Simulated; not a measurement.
**From PBE to G0W0: TiO2 (Anatase)**

Aim: the quasiparticle gap of TiO2 (Anatase), starting from PBE.

Calculated with an electronic-structure code; PBE, then G0W0 on it, plane waves, PAW.

**Experimental background.**

- Gap 3.28 eV: indirect optical gap from Tauc plot; spectroscopic ellipsometry, Tauc plot; film (polycrystalline sol-gel film on silicon, annealed at 600 °C) (“Demonstration of the Optical Isotropy of TiO2 Thin Films Prepared by the Sol–Gel Method”, 2024, pmc:11277656).

- Gap 3.2 eV: optical gap from Tauc plot; UV-visible absorption, Tauc plot; powder (multilayered microparticles from annealing Ti3C2Tx MXene in air at 550 C) (“Band Engineering versus Catalysis: Enhancing the Self-Propulsion of Light-Powered MXene-Derived Metal–TiO2 Micromotors To Degrade Polymer Chains”, 2023, pmc:10788834).

- Gap 3.18 ± 0.03 eV: direct optical gap from Kubelka-Munk plot; UV-Vis diffuse reflectance; 300 K; powder (“Effect of Ethylene Glycol: Citric Acid Molar Ratio and pH on the Morphology, Vibrational, Optical and Electronic Properties of TiO2 and CuO Powders Synthesized by Pechini Method”, 2022, pmc:9369947).

- Gap 3.17 eV: gap from valence band edge and flat band potential; valence-band XPS and Mott-Schottky plots; film (“Enhancement of Titania Photoanode Performance by Sandwiching Copper between Two Titania Layers”, 2020, pmc:7579609).

- Gap 3.98 eV: direct quasiparticle gap around Gamma; experiment quoted from earlier work; bulk crystal (anatase, value from earlier experiment) (quoted in “Giant exciton Mott density in anatase TiO2”, 2020, arxiv:2007.10051).

This is a selection; 13 further reports are not listed.

Report form: the programs' logs are mostly left out.

## (1) Starting point

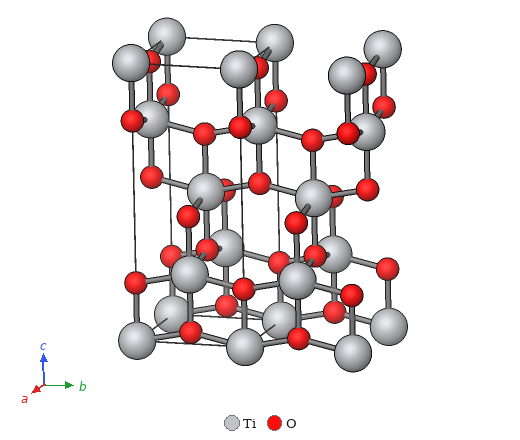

The starting structure, seen slightly off an axis (titanium light grey, oxygen red). 1×2×1 cells are drawn. This picture shows the conventional cell, with its axes. Some periodic images of atoms are drawn too.

The cell and positions come from the Crystallography Open Database and are kept as given unless a step says otherwise. The default PAW set here is soft_2. Its files were made with PBE.

## (2) The PBE band structure

Levels along a band path, at the cheap level, show where the edges lie and whether the meshes to come will hold them.

This step: DFT, PBE, plane waves, PAW.

input.yaml reads:

```yaml
crystal:
  lattice:
    - [-1.8921, 1.8921, 4.7573]
    - [1.8921, -1.8921, 4.7573]
    - [1.8921, 1.8921, -4.7573]
  atoms:
    - { symbol: Ti, position: [0.0, 0.0, 0.0] }
    - { symbol: Ti, position: [0.75, 0.25, 0.5] }
    - { symbol: O, position: [0.2081, 0.2081, 0.0] }
    - { symbol: O, position: [0.9581, 0.4581, 0.5] }
    - { symbol: O, position: [0.5419, 0.0419, 0.5] }
    - { symbol: O, position: [0.7919, 0.7919, 0.0] }
kpoints:
  mp_grid: { grid: [8, 8, 8] }
  band_path:
    path:
      - [[0.0, 0.0, 0.0], [0.0, 0.0, 0.5], [0.25, 0.25, 0.25], [0.0, 0.5, 0.0], [0.0, 0.0, 0.0], [0.5, 0.5, -0.5], [0.28954641, 0.71045359, -0.28954641]]
      - [[-0.28954641, 0.28954641, 0.28954641], [0.0, 0.0, 0.0]]
      - [[0.0, 0.0, 0.5], [-0.07909283, 0.07909283, 0.5]]
      - [[0.5, 0.5, -0.07909283], [0.5, 0.5, -0.5]]
    npoints: 10
hamiltonian:
  xc: pbe
scf:
  occupations: { method: fermi_dirac, width: 0.02 }
  n_extra_bands: 6
output:
  eigenvalues: true
  write_density: true
  write_potential: true
  elf: true
  volumetric_format: npy
```

Run with:

```console
> dft run input.yaml --threads 3 --pin off --max-ram 64512MiB --backend cuda --events-out ev --progress --plain --runs-dir out --devices 1 --max-vram 24GiB  # rebuilt from the run's record
```

Elapsed: 4 s, on 1 × NVIDIA H100 80GB HBM3 (shared by 3 runs) with 3 threads of AMD EPYC 7R13 (Zen 3), shared host; peak memory 0.97 GiB; 3.9 s of CPU time.

Numbers from this step:

```yaml
filled_bands: 24
gap: 2.121 eV
valence_top_at: k = (0.000, 0.000, 0.450)
conduction_bottom_at: Γ
least_direct_gap: 2.463 eV
```

The gap is indirect, with the least direct gap 0.34 eV higher.

Electronic bands along the path, in eV, zero at the top of the highest nominally filled band:

```csv
point,band 21,band 22,band 23,band 24,band 25,band 26,band 27,band 28
Γ,-0.76,-0.76,-0.48,-0.48,2.12,2.86,4.00,4.00
X,-2.06,-2.06,-0.05,-0.05,3.36,3.36,3.83,3.83
P,-1.60,-1.60,-0.25,-0.25,3.58,3.58,3.62,3.62
N,-1.97,-0.96,-0.84,-0.64,3.25,3.56,3.58,3.68
Γ,-0.76,-0.76,-0.48,-0.48,2.12,2.86,4.00,4.00
M,-1.26,-1.26,-0.13,-0.13,2.48,2.48,3.78,3.78
S,-1.19,-0.94,-0.91,-0.82,3.22,3.49,3.58,3.63
jump to S0,-1.19,-0.94,-0.91,-0.82,3.22,3.49,3.58,3.63
Γ,-0.76,-0.76,-0.48,-0.48,2.12,2.86,4.00,4.00
jump to X,-2.06,-2.06,-0.05,-0.05,3.36,3.36,3.83,3.83
R,-1.91,-1.91,-0.09,-0.09,3.33,3.33,3.77,3.77
jump to G,-1.91,-1.91,-0.09,-0.09,3.33,3.33,3.77,3.77
M,-1.26,-1.26,-0.13,-0.13,2.48,2.48,3.78,3.78
```

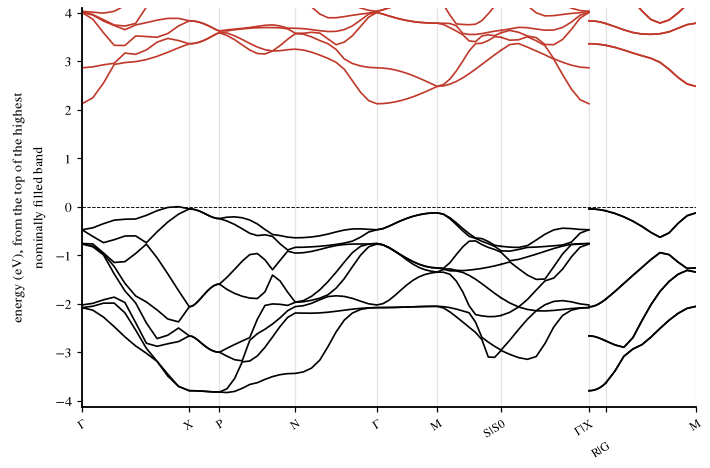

Electronic bands along the path; lines of filled and empty bands in two colours.

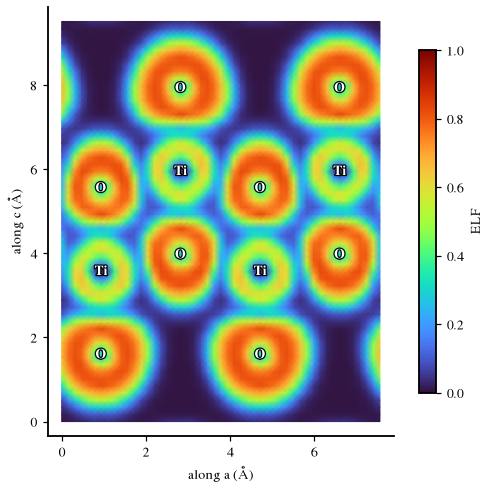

ELF in the ac plane of the conventional cell at fractional y = 0.000, with atoms of Ti and O within 0.2 Å of it. It is the smooth field of the valence electrons, not physical close to the nuclei. The map starts off the cell's origin, so that atoms lie inside it.

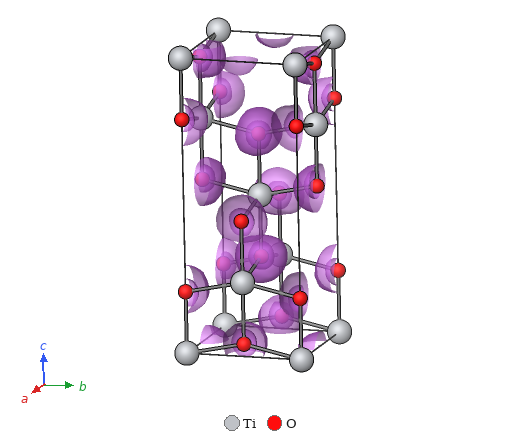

Surface of ELF = 0.75.

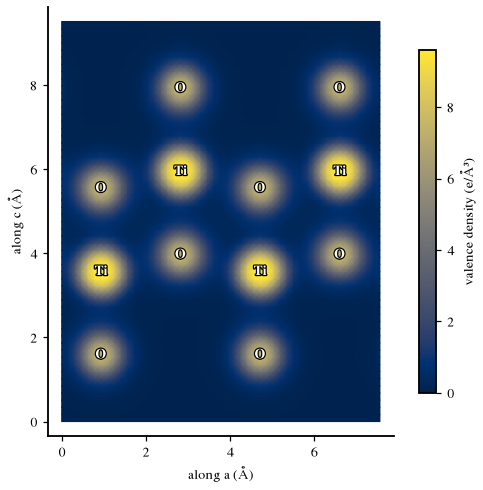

Valence density in the ac plane of the conventional cell at fractional y = 0.000, with atoms of Ti and O within 0.2 Å of it. It is the smooth field of the valence electrons, not physical close to the nuclei. The map starts off the cell's origin, so that atoms lie inside it.

## (3) G0W0 on the 6×6×6 mesh

Now the one-shot GW correction: screening in the RPA, then the self-energy of the levels asked for.

This step: G0W0 on PBE, plane waves, PAW.

input.yaml, the sections that differ from step 2:

```yaml
kpoints:
  mp_grid: { grid: [6, 6, 6] }
scf:
  occupations: { method: fixed }
gw:
  n_empty_bands: 539
  ecut_chi: 230.0
  qp_bands: [v2, c2]
  qp_kpoints: band_edges
  screening: { model: contour_deformation }
# crystal, hamiltonian: as in step 2
# output: removed
```

Wall time 96 s (1 × NVIDIA H100 80GB HBM3 (shared by 3 runs) with 3 threads); peak memory 3.2 GiB.

This step gave:

| Property | Result |
| --- | --- |
| bands summed | 563 |
| RPA ε∞ on this mesh (eigenvalues) | 5.992, 6.546, 6.546 |
| plane waves in the screening matrix | 559 |
| q-points in the mesh | 216 |
| G0W0 gap on the mesh | 3.670 eV |
| k of the valence top | 0, 0, -0.5 |
| k of the conduction bottom | 0, 0, 0 |
| starting gap on the mesh | 2.167 eV |
| Z at the valence top | 0.7038 |
| Z at the conduction bottom | 0.7279 |
| least direct G0W0 gap on the computed points | 4.010 eV |

The gap on the mesh goes from 2.17 eV to 3.67 eV, a correction of +1.50 eV. Between the two edge states, bare exchange in place of the xc potential would open the gap by 12.59 eV, and correlation takes back 11.08 eV. The start differs from the 2.12 eV found before because this mesh misses an edge.

Limits: finite bands, cutoff and mesh. v1 is the top filled band, c1 the lowest empty one. The levels before and after the correction (eV, zero at the valence-band top of each column):

```
           conduction bottom  valence top
Kohn-Sham               2.17         0.00
     G0W0               3.67         0.00
```

```
                      level  occupation  energy (eV)
Kohn-Sham           Γ v2-v1           2       -0.430
Kohn-Sham              Γ c1           0        2.167
Kohn-Sham              Γ c2           0        2.908
Kohn-Sham  (0 0 -0.5) v2-v1           2        0.000
Kohn-Sham  (0 0 -0.5) c1-c2           0        3.404
     G0W0           Γ v2-v1           2       -0.454
     G0W0              Γ c1           0        3.670
     G0W0              Γ c2           0        4.507
     G0W0  (0 0 -0.5) v2-v1           2        0.000
     G0W0  (0 0 -0.5) c1-c2           0        5.015
```

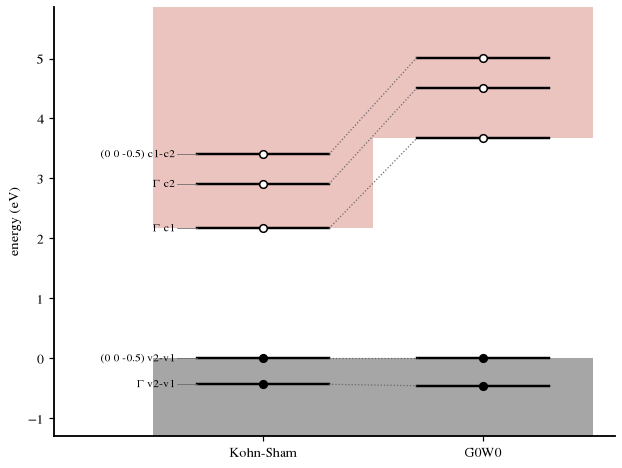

Levels before and after the correction. Shaded: valence and conduction bands. Filled marks are occupied levels, open marks empty ones.

Mean over the mesh in bins of 0.25 1/Å. Static inverse dielectric function, diagonal against length of q+G:

| length of q+G (Å⁻¹) | static inverse dielectric function, diagonal |
| --- | --- |
| 0.28 | 0.178 |
| 0.76 | 0.274 |
| 1.23 | 0.407 |
| 1.49 | 0.480 |
| 2.01 | 0.611 |
| 2.50 | 0.708 |
| 3.00 | 0.779 |
| 3.25 | 0.807 |
| 3.75 | 0.850 |
| 4.25 | 0.881 |
| 4.75 | 0.906 |
| 5.00 | 0.917 |
| 5.50 | 0.935 |
| 6.00 | 0.950 |
| 6.50 | 0.962 |
| 6.75 | 0.967 |
| 7.25 | 0.976 |
| 7.70 | 0.982 |

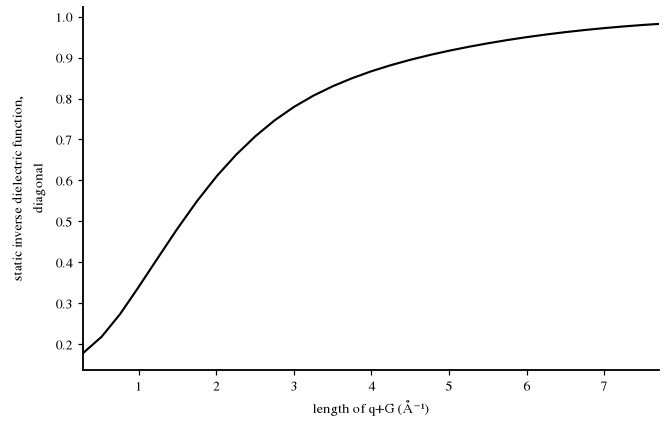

Static inverse dielectric function, diagonal against length of q+G.

The parts of the quasiparticle energy at the two band edges (eV; QP = start + Σx + Σc − Vxc):

```csv
run,edge,start,Σx,Σc,Vxc,Z,QP
G0W0,valence top,7.29,-25.81,4.38,-20.94,0.70,6.79
G0W0,conduction bottom,9.46,-13.08,-6.71,-20.79,0.73,10.46
```

The mesh misses an edge: the PBE gap is 2.17 eV on it and 2.12 eV over path and its own mesh together. Taking the shift of +1.50 eV as rigid gives 3.62 eV for the zone.

## (4) Results

| Quantity | Value |
| --- | --- |
| PBE gap | 2.12 eV, indirect |
| G0W0 gap on the mesh | 3.67 eV, from k = (0.000, 0.000, -0.500) to k = Γ |
| G0W0 gap over the zone (rigid shift) | 3.62 eV |
| GW settings | 6×6×6 mesh, 539 empty bands, screening to 230 eV |
| known limits | not at the basis limit |

What this shows: G0W0 changes the gap by +1.50 eV, from 2.17 eV to 3.67 eV on the mesh: the valence edge shifts by −0.50 eV and the conduction edge by +1.01 eV on the run's own scale. Z is 0.70 and 0.73 at the edges, as usual for well-defined quasiparticles. The GW step took 96 s, about 24 times the 4 s of the PBE step. Bands and cutoff are finite, so the gap is not at the basis limit. The miss can reach some tenths of an eV and take either sign; the mesh is an error of its own. Against experiment, by G0W0@PBE: the gap of 3.62 eV lies +0.34 eV from the measured 3.28 eV (indirect, 2024); the gap of 3.62 eV lies +0.42 eV from the measured 3.2 eV (optical, 2023); the direct gap of 4.01 eV lies +0.83 eV from the measured 3.18 ± 0.03 eV (direct, 300 K, 2022); the gap of 3.62 eV lies +0.45 eV from the measured 3.17 eV (kind not stated, 2020); the direct gap of 4.01 eV lies +0.03 eV from the measured 3.98 eV (electronic, quoted 2020). An exciton line or allowed optical edge lies below the quasiparticle gap by the binding energy; a forbidden edge can push the onset above it. The calculation has static nuclei and no excitons; a measured gap holds zero-point and thermal motion, which mostly lowers it.

[Paths, hosts, dates, memory and timing lines, banners, echoed tables and standing remarks are left out of the program output.]

[Logs are printed without paths, hosts, clocks, repeated set-up lines and the standing remarks that a program may print on its own settings, such as how far it seeks lower states.]

[Runs of the session that timed out or met a known fault of the program may be left out.]

[Cells called generated may have been cut or substituted from an entry of the Crystallography Open Database or the Materials Project.]

[Hosts, paths, dates, database ids (printed as entryN), source tags and the programs' standing remarks are cut or masked in the printed files.]
